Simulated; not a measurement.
# SnO2 (Pnnm): the dielectric response by several routes

Wanted: ε∞ of SnO2 (Pnnm) from perturbation theory and the RPA step of G0W0, with cost.

Main program and level: unnamed code; linear response on PBE, plane waves, PAW.

**1. The structure**

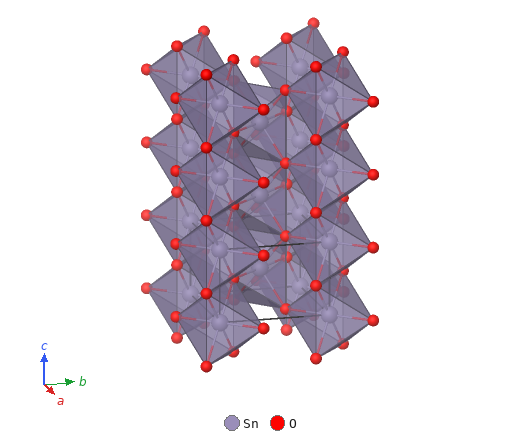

The starting structure, seen slightly off an axis (tin purple, oxygen red). 1×1×3 cells are drawn. Some periodic images of atoms are drawn too.

Structure file:

```cif
data_structure
_symmetry_space_group_name_H-M 'Pnnm'
_symmetry_Int_Tables_number 58
_cell_length_a 4.7880
_cell_length_b 4.8666
_cell_length_c 3.2409
_cell_angle_alpha 90.000
_cell_angle_beta 90.000
_cell_angle_gamma 90.000
_cell_volume 75.52
loop_
_atom_site_label
_atom_site_type_symbol
_atom_site_symmetry_multiplicity
_atom_site_Wyckoff_symbol
_atom_site_fract_x
_atom_site_fract_y
_atom_site_fract_z
_atom_site_occupancy
Sn1 Sn 2 a 0.50000 0.50000 0.50000 1
O1 O 4 g 0.29185 0.32104 0.00000 1
```

The cell and positions are those that the Materials Project relaxed with its own functionals (PBE, PBE+U or r2SCAN), kept fixed. This is not the form that SnO2 usually takes at ambient conditions. The default PAW set here is soft_2. Its files were made with PBE.

**2. Response to a homogeneous field**

The response to a uniform field gives ε∞, a yardstick for the screening that GW builds on its mesh.

This step: dielectric response by perturbation theory, PBE, plane waves, PAW.

Input file input.yaml:

```yaml
crystal:
  lattice:
    - [4.788004, 0.0, 0.0]
    - [0.0, 4.866582, 0.0]
    - [0.0, 0.0, 3.240898]
  atoms:
    - { symbol: Sn, position: [0.5, 0.5, 0.5] }
    - { symbol: Sn, position: [0.0, 0.0, 0.0] }
    - { symbol: O, position: [0.291855, 0.321042, 0.0] }
    - { symbol: O, position: [0.791855, 0.178958, 0.5] }
    - { symbol: O, position: [0.208145, 0.821042, 0.5] }
    - { symbol: O, position: [0.708145, 0.678958, 0.0] }
kpoints:
  mp_grid: { grid: [4, 4, 6] }
hamiltonian:
  xc: pbe
scf:
  occupations: { method: fixed }
dielectric: {}
```

Started as:

```console
$ dft run input.yaml --threads 3 --pin off --max-ram 64512MiB --backend cuda --events-out ev --progress --plain --runs-dir out --devices 1 --max-vram 24GiB  # rebuilt from the run's record
```

Numbers of over 12 decimals in the logs are rounded to 6 here.

What it wrote:

```text
GPUs: using 1 of 1 available (devices: 1).
Engine: dft, x86_64-unknown-linux-gnu
Pseudopotentials: kind: paw
Pseudopotential: Sn, paw, valence charge 14, recommended cutoff 420 eV (normal), Sn.paw
Pseudopotential: O, paw, valence charge 6, recommended cutoff 420 eV (normal), O.paw
Functional definition: PBE
  parameter kappa = 0.804
  parameter beta = 0.066725
  exchange = pbe_x(kappa = kappa, mu = beta*pi^2/3)
  correlation = pbe_c(beta = beta)
device memory: the entry about to start is reckoned to put 1.9 GiB on a device that reports 64.6 GiB free (of which the cap on the GPU budget leaves the run 24.0 GiB)
GPU FFT provider: cuFFT
GPU libraries: cuBLAS 13.8.2, cuFFT 12.4.0, cuSOLVER 12.3.4
Crystal: 6 atoms, lattice volume = 75.517 Å³
Basis set: ecut = 420 eV, 1479 PW (Γ), exchange–correlation on 72×72×48 points (8 copies of the dense FFT grid, shifted against one another)
Bands: 32, of which v1, the nominal top of the filled ones, is band 26 counted from 1 (25 counted from 0)
Symmetry: 8 space group operations
k-points: 52 of 96 (irreducible under 1 space group operation, time reversal used)
Non-local potential: Sn, projectors of the file, l = 0: 2, l = 1: 2, l = 2: 2, l = 3: 2
Non-local potential: O, projectors of the file, l = 0: 2, l = 1: 2, l = 2: 1
PAW form: soft (Blöchl's): semilocal exchange-correlation on the pseudo side does not see the compensation charge
PAW one-centre angular grid: Sn, 590 points (default); XC on 64 Gauss nodes
PAW one-centre angular grid: O, 110 points (default); XC on 64 Gauss nodes
Initial density: superposition of atomic densities (neutral atoms: chi_scale 0, normalization atom), corrected by the library's trained network
Initial wavefunctions: pseudopotential atomic-orbital guess
GPU buffer pool allocated for 31104 grid points (all kernels)
GPU transforms: local potential and band sums: pruned to the plane-wave sphere, on 36×36×24
Functional: x = pbe(κ = 0.804, μ = 0.219515), c = pbe(β = 0.066725)
SCF iter   1: F=—  HF=-14317.952265 eV  |F-HF|=—  |Δ(HF+E_count)|=         —  Δρ=1.35e-3  dr2=6.52e-4  ethr=1.77e-3  ⟨swp⟩=4.0  Hψ=6477  notcnv=0  defer=208
preconditioner: auto → Resta (q_TF=auto, 2.564 Å⁻¹)  ε∞=3.6  [insulator: Δε(μ)=0.810 eV  Ē_g=19.226 eV  n_scr=18 (ndim 8)  ℏωp=30.8 eV  f_vac=0.031  ε∞_Penn≈3.6]
SCF iter   2: F=—  HF=-14317.953962 eV  |F-HF|=—  |Δ(HF+E_count)|=   1.70e-3  Δρ=6.76e-4  dr2=1.39e-4  ethr=1.25e-6  ⟨swp⟩=2.0  Hψ=3536  notcnv=0  defer=208
SCF iter   3: F=—  HF=-14317.954279 eV  |F-HF|=—  |Δ(HF+E_count)|=   3.17e-4  Δρ=3.19e-4  dr2=4.09e-5  ethr=2.66e-7  ⟨swp⟩=2.9  Hψ=2660  notcnv=0  defer=208
SCF iter   4: F=—  HF=-14317.954257 eV  |F-HF|=—  |Δ(HF+E_count)|=   2.24e-5  Δρ=4.42e-5  dr2=1.62e-6  ethr=7.87e-8  ⟨swp⟩=2.0  Hψ=2287  notcnv=0  defer=142
SCF iter   5: F=—  HF=-14317.954498 eV  |F-HF|=—  |Δ(HF+E_count)|=   2.42e-4  Δρ=1.01e-5  dr2=4.86e-8  ethr=3.11e-9  ⟨swp⟩=2.0  Hψ=2384  notcnv=0  defer=104
SCF iter   6: F=—  HF=-14317.954499 eV  |F-HF|=—  |Δ(HF+E_count)|=   9.87e-8  Δρ=1.89e-6  dr2=2.38e-9  ethr=9.34e-11  ⟨swp⟩=2.0  Hψ=2559  notcnv=0  defer=104
SCF iter   7: F=—  HF=-14317.954499 eV  |F-HF|=—  |Δ(HF+E_count)|=   1.60e-9  Δρ=4.18e-7  dr2=1.43e-10  ethr=4.57e-12  ⟨swp⟩=2.7  Hψ=2730  notcnv=0  defer=104
SCF iter   8: F=-14317.954499 eV  HF=-14317.954499 eV  |F-HF|=7.28e-12  |Δ(HF+E_count)|=  6.18e-11  Δρ=9.74e-8  dr2=7.09e-12  ethr=1.00e-12  ⟨swp⟩=9.3  Hψ=6678  notcnv=0
SCF 1 converged in 8 iterations: F = -14317.954499 eV  dr2 = 7.09e-12
  greatest PAW one-centre occupation: 0.996 electrons in one spin orbital (limit 2), on the Sn atom at site 1 (counted from 0), in its partial waves of l = 2
the response reads at least the filled bands of the reference SCF and the lowest empty band at each k-point, and that SCF's band table does not vouch for those bands. The notice of the band table in this run's record says why
device memory: the entry about to start is reckoned to put 0.1 GiB (of the 0.1 GiB reckoned in all, the device holds 0.1 GiB already) on a device that reports 64.5 GiB free (of which the cap on the GPU budget leaves the run 24.0 GiB)
device memory: the entry about to start is reckoned to put 1.4 GiB (of the 1.4 GiB reckoned in all, the device holds 0.1 GiB already) on a device that reports 64.5 GiB free (of which the cap on the GPU budget leaves the run 24.0 GiB)
DFPT response loops at Γ: preconditioner auto → Resta (q_TF=auto, 2.564 Å⁻¹)  ε∞=8.6 (no band partly filled); β = 1.00, the filter's whole step (`scf.mixing.beta` (0.50) is not read by the response loops at its default; to damp them type it under 1.00, their step now; it binds the ground state too); Broyden in place of MSR1
── the response to a field inside a basis, on 8×8×10 k-points: an SCF that follows is theirs, and a resumed run solves both again ──
device memory: the entry about to start is reckoned to put 0.4 GiB on a device that reports 74.9 GiB free (of which the cap on the GPU budget leaves the run 23.9 GiB)
GPU FFT provider: cuFFT
GPU libraries: cuBLAS 13.8.2, cuFFT 12.4.0, cuSOLVER 12.3.4
Bands: 27, of which v1, the nominal top of the filled ones, is band 26 counted from 1 (25 counted from 0)
k-points: 80
Initial density: handed on by an earlier stage of this run
Initial wavefunctions: pseudopotential atomic-orbital guess (no wavefunctions were taken with the density)
GPU buffer pool allocated for 31104 grid points (all kernels)
GPU transforms: band sums: pruned to the plane-wave sphere, on 36×36×24
Eigensolver: Dense (80 Hₖ)
SCF iter   1: F=—  HF=-14317.923831 eV  |F-HF|=—  |Δ(HF+E_count)|=         —  Δρ=5.06e-4  dr2=4.28e-5  ethr=1.00e-1
preconditioner: auto → Resta (q_TF=auto, 2.564 Å⁻¹)  ε∞=4.8  [insulator: Δε(μ)=0.987 eV  Ē_g=15.784 eV  n_scr=18 (ndim 8)  ℏωp=30.8 eV  f_vac=0.030  ε∞_Penn≈4.8]
SCF iter   2: F=—  HF=-14317.923837 eV  |F-HF|=—  |Δ(HF+E_count)|=   5.45e-6  Δρ=2.09e-4  dr2=9.83e-6  ethr=8.22e-8
SCF iter   3: F=—  HF=-14317.923842 eV  |F-HF|=—  |Δ(HF+E_count)|=   5.09e-6  Δρ=7.74e-5  dr2=1.04e-6  ethr=1.89e-8
SCF iter   4: F=-14317.923843 eV  HF=-14317.923843 eV  |F-HF|=1.83e-9  |Δ(HF+E_count)|=   6.16e-7  Δρ=8.02e-6  dr2=4.61e-8  ethr=2.00e-9
SCF 1 converged in 4 iterations: F = -14317.923843 eV  dr2 = 4.61e-8
  greatest PAW one-centre occupation: 0.996 electrons in one spin orbital (limit 2), on the Sn atom at site 0 (counted from 0), in its partial waves of l = 2
device memory: the entry about to start is reckoned to put 0.1 GiB (of the 0.2 GiB reckoned in all, the device holds 0.2 GiB already) on a device that reports 74.0 GiB free (of which the cap on the GPU budget leaves the run 23.9 GiB)
device memory: the entry about to start is reckoned to put 2.1 GiB on a device that reports 74.0 GiB free (of which the cap on the GPU budget leaves the run 23.9 GiB)
DFPT response loops at Γ: preconditioner auto → Resta (q_TF=auto, 2.564 Å⁻¹)  ε∞=7.8 (no band partly filled); β = 1.00, the filter's whole step (`scf.mixing.beta` (0.50) is not read by the response loops at its default; to damp them type it under 1.00, their step now; it binds the ground state too); Broyden in place of MSR1
SCF converged after 8 iterations
Free energy (F): -14317.954499 eV
Harris-Foulkes:  -14317.954499 eV  (|F-HF|=7.28e-12)
Internal energy: -14317.954499 eV  (E = F + TS)
E sigma→0 (E₀):  -14317.954499 eV
Fermi energy:    8.633884 eV
--- Per-component energies (eV) ---
  E_band       = -154.914484
  E_kinetic    = 1077.547536
  E_local      = -2955.265992  (includes V_loc(G=0)·N_el)
  E_nonlocal   = 133.755578
  E_hartree    = 1519.786375
  E_xc         = -1053.172464
  E_vxc        = -561.552327  (∫ρ·V_xc dr)
  E_paw        = -8928.152355  (= ΣΔE_a)
  E_vpaw       = -888.981918  (= ΣTr[D̂ρ^β])
  E_aug_tail   = 0.009899  (compensation charges beyond the density's cutoff)
  E_ewald      = -4112.463075
  E_smearing   = -0.000000  (= −TS)
  E_closure    = -0.000000  (closes the sum)
  Σ components = -14317.954499   (vs F -14317.954499, Δ=0.00e0)
--- Band table (eV; the first three rows and the last of 52) ---
  k-point 0: bands = [... 22 lower, 7.5091, 8.0190, 8.0254, 8.6339, 9.4399, 14.3872, 14.7332, 14.8896, ... 2 higher]
  k-point 1: bands = [... 22 lower, 6.6858, 8.0094, 8.0474, 8.4886, 10.9315, 14.8211, 15.7694, 15.9147, ... 2 higher]
  k-point 2: bands = [... 22 lower, 6.5055, 7.7668, 7.8667, 7.9448, 12.9119, 15.0292, 17.2466, 17.7253, ... 2 higher]
  k-point 51: bands = [... 22 lower, 7.8083, 7.8083, 7.9780, 7.9780, 13.0739, 13.0739, 17.3417, 17.3417, ... 2 higher]
--- Dielectric response (ions clamped): 3 representative field directions + reference, inside a basis on a mesh of 640 k-points (Σ response iterations 18) ---
  ε∞ (high-frequency dielectric tensor):
        4.811599     0.000000     0.000000
        0.000000     4.818479     0.000000
        0.000000     0.000000     5.104475
  Born effective charges Z* (e; rows j = field, columns β = displacement):
    site 0:
         4.10578   -0.71930    0.00000
        -0.35525    4.22113    0.00000
         0.00000    0.00000    4.57441
    site 1:
         4.10578    0.71930    0.00000
         0.35525    4.22113    0.00000
         0.00000    0.00000    4.57441
    site 2:
        -2.05289   -0.76131    0.00000
        -0.80875   -2.11057    0.00000
         0.00000    0.00000   -2.28721
    site 3:
        -2.05289    0.76131    0.00000
         0.80875   -2.11057    0.00000
         0.00000    0.00000   -2.28721
    site 4:
        -2.05289    0.76131    0.00000
         0.80875   -2.11057    0.00000
         0.00000    0.00000   -2.28721
    site 5:
        -2.05289   -0.76131    0.00000
        -0.80875   -2.11057    0.00000
         0.00000    0.00000   -2.28721
  Z* charge neutrality: 7.767e-3 e pre-enforcement
  solved inside a basis spanned on kpoints, on 8×8×10 k-points transformed towards the longest dipole: ε∞ is read to err by 1.6e-2, Z* by 2.2e-2 e (field_mesh: kpoints solves on kpoints); Z* is corrected for what the basis lacks
```

Wall time 23 s (1 × NVIDIA H100 80GB HBM3 (shared by 3 runs) with 3 threads of AMD EPYC 7R13 (Zen 3), shared host); peak memory 2.1 GiB; 40 s of CPU time.

Numbers from this step:

```
stated error of ε∞ : 0.016
```

One over ε∞ averages 0.20, somewhat under the quarter of exact exchange in PBE0.

High-frequency dielectric tensor:

```
4.81 0.00 0.00
0.00 4.82 0.00
0.00 0.00 5.10
```

Born effective charge (e), principal values of the symmetric part by kind of site:

```tsv
atom	atoms with these values	low	middle	high	mean
Sn1	2	3.62	4.57	4.70	4.30
O3	4	-2.87	-2.29	-1.30	-2.15
```

In full for O3:

```
-2.05 -0.76  0.00
-0.81 -2.11  0.00
 0.00  0.00 -2.29
```

**3. RPA screening from the G0W0 run**

G0W0 replaces the xc potential by the self-energy, built once from these orbitals. Only a window of levels is corrected, while the sums run over the empty bands that the input names.

This step: G0W0 on PBE, plane waves, PAW.

input.yaml, as its differences from that of step 2:

```diff
@@ -13,3 +13,3 @@
 kpoints:
-  mp_grid: { grid: [4, 4, 6] }
+  mp_grid: { grid: [4, 4, 4] }
 hamiltonian:
@@ -18,2 +18,7 @@
   occupations: { method: fixed }
-dielectric: {}
+gw:
+  n_empty_bands: 485
+  ecut_chi: 200.0
+  qp_bands: [v2, c2]
+  qp_kpoints: band_edges
+  screening: { model: contour_deformation }
```

What it wrote:

```text
GPUs: using 1 of 1 available (devices: 1).
[...]
GPU FFT provider: cuFFT
GPU libraries: cuBLAS 13.8.2, cuFFT 12.4.0, cuSOLVER 12.3.4
Crystal: 6 atoms, lattice volume = 75.517 Å³
Basis set: ecut = 420 eV, 1479 PW (Γ)
Bands: 32, of which v1, the nominal top of the filled ones, is band 26 counted from 1 (25 counted from 0)
[... 1 set-up line as in the run before ...]
[...]
k-points: 27 of 64
[...]
22    28     13.4482   -14.6920    -4.4735   -19.9763  0.7727    14.2859    14.2590  root ?
    26    25      7.9792   -26.5194     5.3561   -20.2359  0.7148     7.0104     7.0519  root
    26    26      7.9792   -26.5194     5.3561   -20.2359  0.7148     7.0104     7.0519  root
    26    27     13.0751   -13.4591    -4.4057   -18.6009  0.7868    13.8307    13.8113  root
    26    28     13.0751   -13.4591    -4.4057   -18.6009  0.7868    13.8307    13.8113  root
[key lines of the parts left out:]
SCF converged after 6 iterations
Free energy (F): -14317.945827 eV
Fermi energy:    8.635400 eV
```

Elapsed: 40 s, on 1 × NVIDIA H100 80GB HBM3 (shared by 3 runs) with 3 threads; peak memory 2.6 GiB; 64 s of CPU time.

This step gave:

```
bands summed                                 : 511
RPA ε∞ on this mesh (eigenvalues)            : 5.179, 5.409, 5.441
plane waves in the screening matrix          : 495
G0W0 gap on the mesh                         : 1.989 eV
k of the valence top                         : 0, 0, 0
k of the conduction bottom                   : 0, 0, 0
starting gap on the mesh                     : 0.8051 eV
least direct G0W0 gap on the computed points : 1.989 eV
```

The gap on the mesh goes from 0.81 eV to 1.99 eV, a correction of +1.18 eV. Between the two edge states, bare exchange in place of the xc potential would open the gap by 8.92 eV, and correlation takes back 7.74 eV.

Mean over the mesh in bins of 0.25 1/Å. The static inverse dielectric function, diagonal by length of q+G:

```tsv
length of q+G (Å⁻¹)	static inverse dielectric function, diagonal
0.33	0.244
0.76	0.332
1.24	0.449
1.73	0.565
2.50	0.714
3.01	0.786
3.50	0.837
4.00	0.875
4.50	0.904
5.00	0.927
5.75	0.954
6.25	0.967
6.75	0.976
7.19	0.982
```

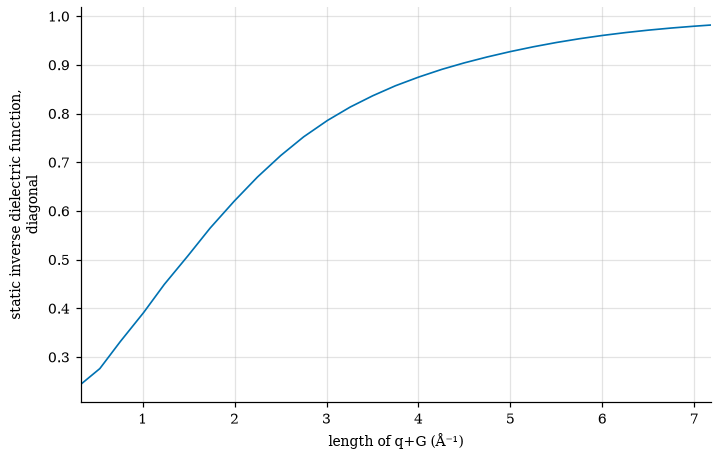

Static inverse dielectric function, diagonal, plotted against length of q+G.

**4. The values together**

Times are wall times on 1 × NVIDIA H100 80GB HBM3 (shared by 3 runs) with 3 threads of AMD EPYC 7R13 (Zen 3), shared host, good to a factor of about two.

```tsv
method	mesh	ε∞, low	middle	high	mean	time
perturbation theory (local fields and xc kernel)	4×4×6 (response on 640 points)	4.81	4.82	5.10	4.91	23 s
RPA with local fields, on the GW mesh	4×4×4	5.18	5.41	5.44	5.34	40 s
```

**5. Outcome**

- perturbation theory (local fields and xc kernel): 4.81, 4.82, 5.10
- RPA with local fields, on the GW mesh: 5.18, 5.41, 5.44

**Reading.** Mean Born effective charge: Sn1 4.30, O3 -2.15 e. The RPA values on the 4×4×4 mesh average 1.09 times those of perturbation theory (means 5.34 and 4.91). Without the xc kernel RPA should lie a little lower; it lies higher here. Perturbation theory sums its response on a denser mesh of its own, so the coarser sum of the GW run is the likely cause. PBE usually puts the gap too low, which tends to raise ε∞. Ions are clamped, so the lattice part of the static constant is not in these numbers.

[Paths, hosts, dates, memory and timing lines, banners, echoed tables and standing remarks are left out of the program output.]

[Logs are printed without paths, hosts, clocks, repeated set-up lines and the standing remarks that a program may print on its own settings, such as how far it seeks lower states.]

[Runs of the session that timed out or met a known fault of the program may be left out.]

[Cells called generated may have been cut or substituted from an entry of the Crystallography Open Database or the Materials Project.]

[Hosts, paths, dates, database ids (printed as entryN), source tags and the programs' standing remarks are cut or masked in the printed files.]
